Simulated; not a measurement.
# Single-point calculation of Sn$_{4}$Pd

The run: single-point calculation of Sn$_{4}$Pd (Aea2, 10 atoms in the cell). Method and program: DFT PBE, scalar-relativistic, plane waves, PAW, no spin polarisation.

The structure derives from an entry of the Crystallography Open Database. Figures and captions count atoms from 1; the log counts them from 0 in places.

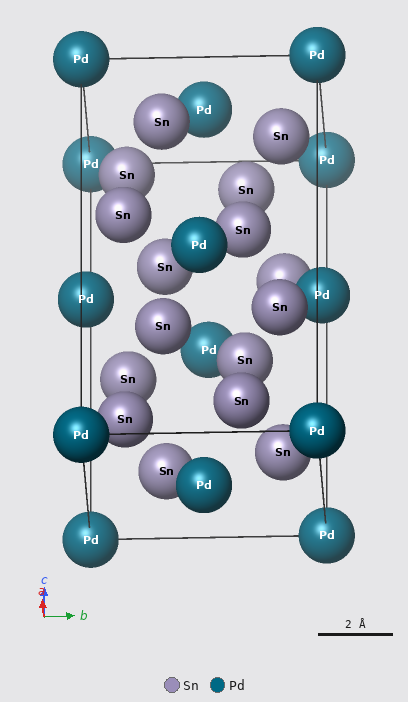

The structure as given in the input (spheres-only view of the cell 2 times as large as that of the calculation, set on its symmetry axes, seen at an oblique angle).

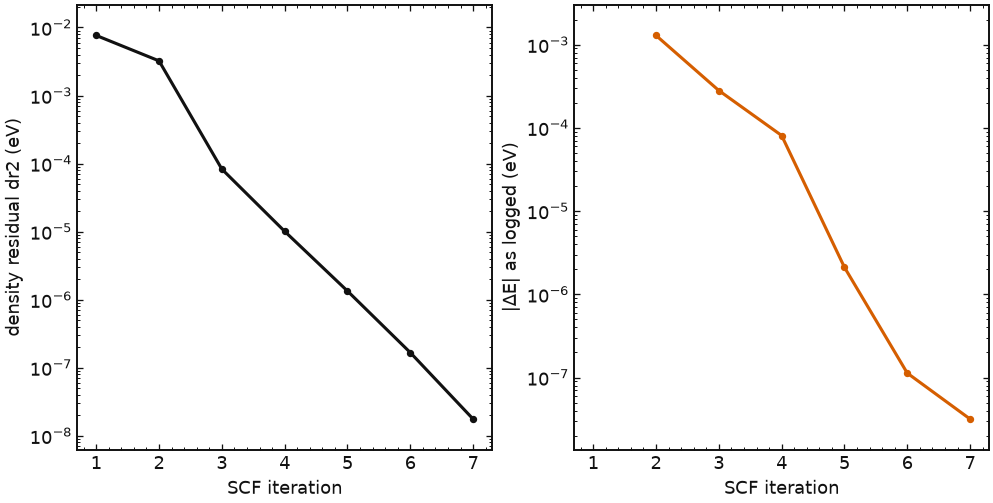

Convergence of the self-consistent field: density residual dr2 and size of the energy change against the SCF iteration. The residual falls at every step.

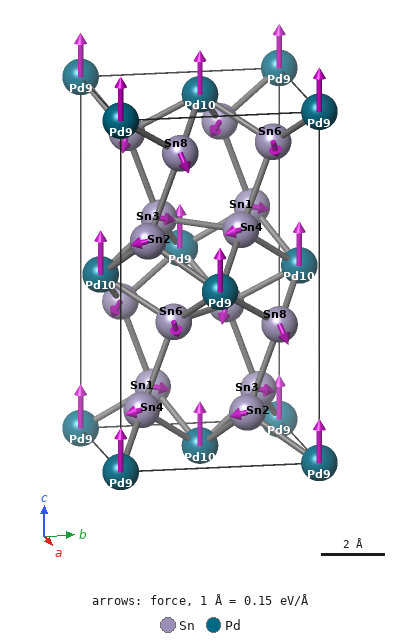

Forces on the atoms as pink arrows (ball-and-stick view of the cell 2 times as large as that of the calculation, set on its symmetry axes, seen slightly off an axis; atoms are numbered from 1 in the order of the input). The largest act on Pd9, Pd10 (0.22 eV/Å); Sn5, Sn6, Sn7, Sn8 (0.11 eV/Å); Sn1, Sn2, Sn3, Sn4 (0.09 eV/Å). The geometry is not a stationary point of this energy.

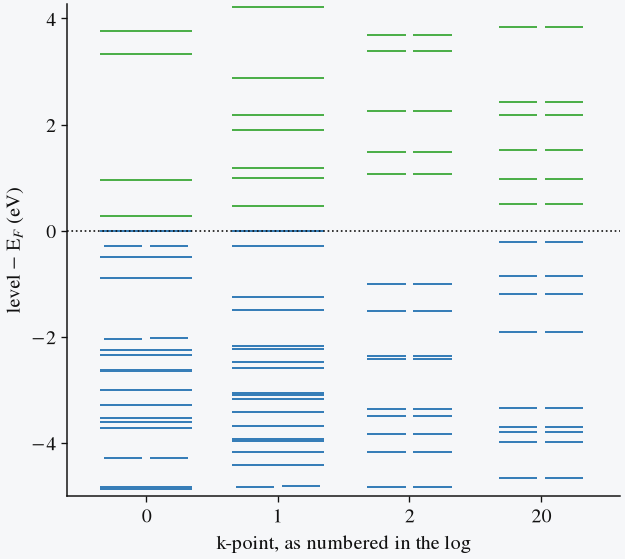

Kohn–Sham levels near the Fermi level (dotted) at the few k-points that the log prints; levels within 0.02 eV of each other stand side by side. The system is metallic on the full mesh.

The input and output of the run follow.

## Input
```yaml
crystal:
  lattice:
    - [6.3888, 0.0, 0.0]
    - [0.0, 3.22075, 5.7231]
    - [0.0, -3.22075, 5.7231]
  atoms:
    - { symbol: Sn, position: [0.1702, 0.4592, 0.803] }
    - { symbol: Sn, position: [0.8298, 0.803, 0.4592] }
    - { symbol: Sn, position: [0.3298, 0.9592, 0.303] }
    - { symbol: Sn, position: [0.6702, 0.303, 0.9592] }
    - { symbol: Sn, position: [0.3303, 0.0438, 0.7114] }
    - { symbol: Sn, position: [0.6697, 0.7114, 0.0438] }
    - { symbol: Sn, position: [0.1697, 0.5438, 0.2114] }
    - { symbol: Sn, position: [0.8303, 0.2114, 0.5438] }
    - { symbol: Pd, position: [0.0, 0.0, 0.0] }
    - { symbol: Pd, position: [0.5, 0.5, 0.5] }
basis:
  ecutwfc: 420
kpoints:
  mp_grid: { grid: [4, 4, 4] }
hamiltonian:
  xc: pbe
scf:
  occupations: { method: gaussian, width: 0.1 }
output:
  forces: true
  stress: true
  eigenvalues: true
```

Launch command:
```bash
dft run input.yaml --threads 2 --pin off --max-ram 5120MiB --backend cpu --events-out ev --progress --plain --runs-dir out
```

## The program's output
```
Engine: dft, aarch64-unknown-linux-gnu
Pseudopotentials: kind: paw
Pseudopotential: Sn, paw, valence charge 14, recommended cutoff 420 eV (normal), Sn.paw
Pseudopotential: Pd, paw, valence charge 18, recommended cutoff 420 eV (normal), Pd.paw
Functional definition: PBE
  parameter kappa = 0.804
  parameter beta = 0.06672455060314922
  exchange = pbe_x(kappa = kappa, mu = beta*pi^2/3)
  correlation = pbe_c(beta = beta)
Crystal: 10 atoms, lattice volume = 235.525 Å³
Basis set: ecut = 420 eV, 4601 PW (Γ), exchange–correlation on 90×90×90 points (8 copies of the dense FFT grid, shifted against one another)
Bands: 89, of which v1, the nominal top of the filled ones, is band 74 counted from 1 (73 counted from 0)
Symmetry: 4 space group operations
Space group: Aea2 (ITA 41), of the structure as read, at distance tolerance 6.2e-5 Å
k-points: 21 of 64 (time reversal used)
Non-local potential: Sn, projectors of the file, l = 0: 2, l = 1: 2, l = 2: 2, l = 3: 2
Non-local potential: Pd, projectors of the file, l = 0: 2, l = 1: 2, l = 2: 2, l = 3: 1
PAW form: soft (Blöchl's): semilocal exchange-correlation on the pseudo side does not see the compensation charge
PAW one-centre angular grid: Sn, 590 points (default); XC on 64 Gauss nodes
PAW one-centre angular grid: Pd, 590 points (default); XC on 64 Gauss nodes
Initial density: superposition of atomic densities (neutral atoms: chi_scale 0, normalization atom), corrected by the library's trained network
Initial wavefunctions: pseudopotential atomic-orbital guess
Functional: x = pbe(κ = 0.804, μ = 0.2195149727645171), c = pbe(β = 0.06672455060314922)
SCF iter   1: F=—  HF=-62141.584640 eV  |F-HF|=—  |Δ(HF+E_count)|=         —  Δρ=1.99e-3  dr2=7.64e-3  ethr=1.77e-3  ⟨swp⟩=6.1  Hψ=7395  notcnv=0  defer=27
preconditioner: auto → Kerker (q_TF=auto, 2.525 Å⁻¹)  [metal: Δε(μ)=0.008 eV  Ē_g=17.818 eV  σ=0.100 eV  W_gap=0.05  n_scr=70 (ndim 8)  ℏωp=27.8 eV  f_vac=0.000  D(μ)=4.89/eV (n_scr^D=24)]
SCF iter   2: F=—  HF=-62141.585932 eV  |F-HF|=—  |Δ(HF+E_count)|=   1.29e-3  Δρ=1.22e-3  dr2=3.23e-3  ethr=5.16e-6  ⟨swp⟩=2.9  Hψ=3691  notcnv=0  defer=33
SCF iter   3: F=—  HF=-62141.586213 eV  |F-HF|=—  |Δ(HF+E_count)|=   2.81e-4  Δρ=1.67e-4  dr2=8.30e-5  ethr=2.18e-6  ⟨swp⟩=2.0  Hψ=2267  notcnv=0  defer=33
SCF iter   4: F=—  HF=-62141.586132 eV  |F-HF|=—  |Δ(HF+E_count)|=   8.09e-5  Δρ=7.00e-5  dr2=1.01e-5  ethr=5.61e-8  ⟨swp⟩=2.0  Hψ=3108  notcnv=0  defer=33
SCF iter   5: F=—  HF=-62141.586134 eV  |F-HF|=—  |Δ(HF+E_count)|=   2.11e-6  Δρ=2.05e-5  dr2=1.34e-6  ethr=6.79e-9  ⟨swp⟩=2.0  Hψ=2220  notcnv=0  defer=33
SCF iter   6: F=—  HF=-62141.586135 eV  |F-HF|=—  |Δ(HF+E_count)|=   1.13e-7  Δρ=6.88e-6  dr2=1.67e-7  ethr=9.06e-10  ⟨swp⟩=2.2  Hψ=3089  notcnv=0  defer=33
SCF iter   7: F=-62141.586135 eV  HF=-62141.586135 eV  |F-HF|=1.20e-9  |Δ(HF+E_count)|=   3.17e-8  Δρ=2.13e-6  dr2=1.76e-8  ethr=6.76e-11  ⟨swp⟩=10.1  Hψ=7912  notcnv=0
SCF 1 converged in 7 iterations: F = -62141.586135 eV  dr2 = 1.76e-8
  greatest PAW one-centre occupation: 0.999 electrons in one spin orbital (limit 2), on the Pd atom at site 9 (counted from 0), in its partial waves of l = 0
SCF converged after 7 iterations
Free energy (F): -62141.586135 eV
Harris-Foulkes:  -62141.586135 eV  (|F-HF|=1.20e-9)
Internal energy: -62141.561609 eV  (E = F + TS)
E sigma→0 (E₀):  -62141.573872 eV
Entropy (-TS):   -0.024526 eV (-2.453 meV/atom)
Fermi energy:    12.759935 eV
--- Per-component energies (eV) ---
  E_band       = -1012.642366
  E_kinetic    = 2528.062140
  E_local      = -11883.911116  (includes V_loc(G=0)·N_el)
  E_nonlocal   = 174.237496
  E_hartree    = 6434.896429
  E_xc         = -3402.620296
  E_vxc        = -1198.193662  (∫ρ·V_xc dr)
  E_paw        = -40591.990623  (= ΣΔE_a)
  E_vpaw       = -3502.621345  (= ΣTr[D̂ρ^β])
  E_aug_tail   = 0.000396  (compensation charges beyond the density's cutoff)
  E_ewald      = -15400.236035
  E_smearing   = -0.024526  (= −TS)
  E_closure    = 0.000000  (closes the sum)
  Σ components = -62141.586135   (vs F -62141.586135, Δ=0.00e0)
--- Forces (eV/Å), atoms counted from 1 ---
  atom   1  Sn     0.00958187     0.08504879    -0.01857000
  atom   2  Sn    -0.00958187    -0.08504879    -0.01857000
  atom   3  Sn    -0.00958187     0.08504879    -0.01857000
  atom   4  Sn     0.00958187    -0.08504879    -0.01857000
  atom   5  Sn     0.05226769    -0.03169197    -0.08950441
  atom   6  Sn    -0.05226769     0.03169197    -0.08950441
  atom   7  Sn    -0.05226769    -0.03169197    -0.08950441
  atom   8  Sn     0.05226769     0.03169197    -0.08950441
  atom   9  Pd     0.00000000    -0.00000000     0.21615160
  atom  10  Pd     0.00000000     0.00000000     0.21615160
  max |Σ_I F_I| component: 5.55e-6 eV/Å
--- Stress (GPa, compression-positive) ---
        4.297103       0.000000       0.000000
        0.000000       3.530810       0.000000
        0.000000       0.000000       4.119925
  P = ⅓ Tr σ = 3.9826 GPa (39.826 kbar)
--- Band table (eV; the first three rows and the last of 21) ---
  k-point 0: bands = ["-72.3912", "-72.3912", "-38.1711", "-38.1710", "-38.1593", "-38.1591", "-38.0664", "-38.0663", "-8.9080", "-8.9020", "-8.8863", "-8.8532", "-8.8417", "-8.8399", "-8.8370", "-8.8257", "-8.8221", "-8.8118", "-8.8046", "-8.8009", "-8.7821", "-8.7765", "-8.7759", "-8.7653", "-8.7587", "-8.7578", "-8.7472", "-8.7422", "-8.7379", "-8.7332", "-8.7221", "-8.7184", "-8.7054", "-8.7047", "-8.6898", "-8.6811", "-8.6777", "-8.6753", "-8.6704", "-8.6658", "-8.6627", "-8.6616", "-8.6478", "-8.6357", "-8.6306", "-8.6156", "-8.5995", "-8.5875", "1.4790", "4.7165", "5.2573", "5.4424", "5.4682", "5.7558", "6.4894", "7.1423", "7.2768", "7.8934", "7.9211", "8.4703", "8.4713", "9.0331", "9.1432", "9.2256", "9.4661", "9.7470", "10.1057", "10.1263", "10.4144", "10.5034", "10.7188", "10.7342", "11.8607", "12.2534", "12.4608", "12.4702", "12.7606", "13.0267", "13.7048", "16.0962", "16.5325", "17.2830", "17.6730", "17.8337", "17.9514", "18.7121", "18.8102", "19.0052", "19.2153"]
  k-point 1: bands = ["-72.3912", "-72.3912", "-38.1711", "-38.1710", "-38.1592", "-38.1591", "-38.0664", "-38.0663", "-8.9016", "-8.8938", "-8.8842", "-8.8648", "-8.8564", "-8.8412", "-8.8399", "-8.8153", "-8.8095", "-8.8061", "-8.8023", "-8.7943", "-8.7859", "-8.7736", "-8.7730", "-8.7648", "-8.7573", "-8.7573", "-8.7472", "-8.7389", "-8.7323", "-8.7292", "-8.7264", "-8.7173", "-8.7107", "-8.7094", "-8.6931", "-8.6850", "-8.6837", "-8.6751", "-8.6715", "-8.6702", "-8.6669", "-8.6523", "-8.6498", "-8.6400", "-8.6283", "-8.6148", "-8.6046", "-8.5928", "1.7900", "4.1358", "4.9156", "5.0917", "5.1494", "5.9810", "6.5050", "7.0846", "7.9309", "7.9410", "8.3420", "8.5896", "8.7833", "8.8236", "9.0747", "9.3451", "9.5796", "9.6530", "9.6921", "10.1749", "10.2799", "10.5196", "10.5771", "11.2602", "11.4985", "12.4684", "12.7523", "13.2293", "13.7455", "13.9328", "14.6516", "14.9346", "15.6441", "16.9706", "17.0298", "17.1323", "17.5606", "17.9308", "18.2785", "18.2983", "18.4850"]
  k-point 2: bands = ["-72.3912", "-72.3912", "-38.1710", "-38.1710", "-38.1592", "-38.1592", "-38.0663", "-38.0663", "-8.8935", "-8.8935", "-8.8753", "-8.8753", "-8.8455", "-8.8455", "-8.8374", "-8.8374", "-8.8047", "-8.8047", "-8.7920", "-8.7920", "-8.7767", "-8.7767", "-8.7640", "-8.7640", "-8.7562", "-8.7562", "-8.7400", "-8.7400", "-8.7286", "-8.7286", "-8.7244", "-8.7244", "-8.7107", "-8.7107", "-8.7042", "-8.7042", "-8.6759", "-8.6759", "-8.6686", "-8.6686", "-8.6582", "-8.6582", "-8.6454", "-8.6454", "-8.6300", "-8.6300", "-8.5991", "-8.5991", "2.7079", "2.7079", "4.8784", "4.8784", "5.5750", "5.5750", "6.8082", "6.8082", "7.9273", "7.9273", "8.5931", "8.5931", "8.9273", "8.9273", "9.2623", "9.2623", "9.3885", "9.3885", "10.3451", "10.3451", "10.3986", "10.3986", "11.2397", "11.2397", "11.7569", "11.7569", "13.8280", "13.8280", "14.2339", "14.2339", "15.0128", "15.0128", "16.1526", "16.1526", "16.4522", "16.4522", "17.1049", "17.1049", "17.6158", "17.6158", "18.0230"]
  k-point 20: bands = ["-72.3912", "-72.3912", "-38.1710", "-38.1710", "-38.1592", "-38.1592", "-38.0663", "-38.0663", "-8.8927", "-8.8927", "-8.8661", "-8.8661", "-8.8338", "-8.8338", "-8.8136", "-8.8136", "-8.8132", "-8.8132", "-8.7899", "-8.7899", "-8.7848", "-8.7848", "-8.7741", "-8.7741", "-8.7551", "-8.7551", "-8.7514", "-8.7514", "-8.7290", "-8.7290", "-8.7261", "-8.7261", "-8.7166", "-8.7166", "-8.6855", "-8.6855", "-8.6824", "-8.6824", "-8.6666", "-8.6666", "-8.6612", "-8.6612", "-8.6430", "-8.6430", "-8.6317", "-8.6317", "-8.6134", "-8.6134", "3.4238", "3.4238", "3.7396", "3.7396", "5.3244", "5.3244", "6.8189", "6.8189", "8.0859", "8.0859", "8.7752", "8.7752", "8.9593", "8.9593", "9.0561", "9.0561", "9.4087", "9.4087", "10.8484", "10.8484", "11.5585", "11.5585", "11.8988", "11.8988", "12.5513", "12.5513", "13.2525", "13.2525", "13.7329", "13.7329", "14.2733", "14.2733", "14.9452", "14.9452", "15.1901", "15.1901", "16.5966", "16.5966", "17.8820", "17.8820", "17.9516"]
```

## Summary

| quantity | value |
| --- | --- |
| outcome | converged |
| space group (tolerance 0.01 Å) | Aea2 (41) |
| electrons treated | 148 |
| free energy | −62141.5861 eV |
| Fermi energy | 12.760 eV |
| gap on the k-point mesh | none (metallic) |
| pressure | 3.98 GPa |
| largest force (length of the vector) | 0.216 eV/Å |
| hardware | 2 threads of Arm Neoverse V2, 24 GiB of memory available, shared host |
| wall time | 17 s (CPU time 34 s) |
| peak memory | 0.69 GiB |
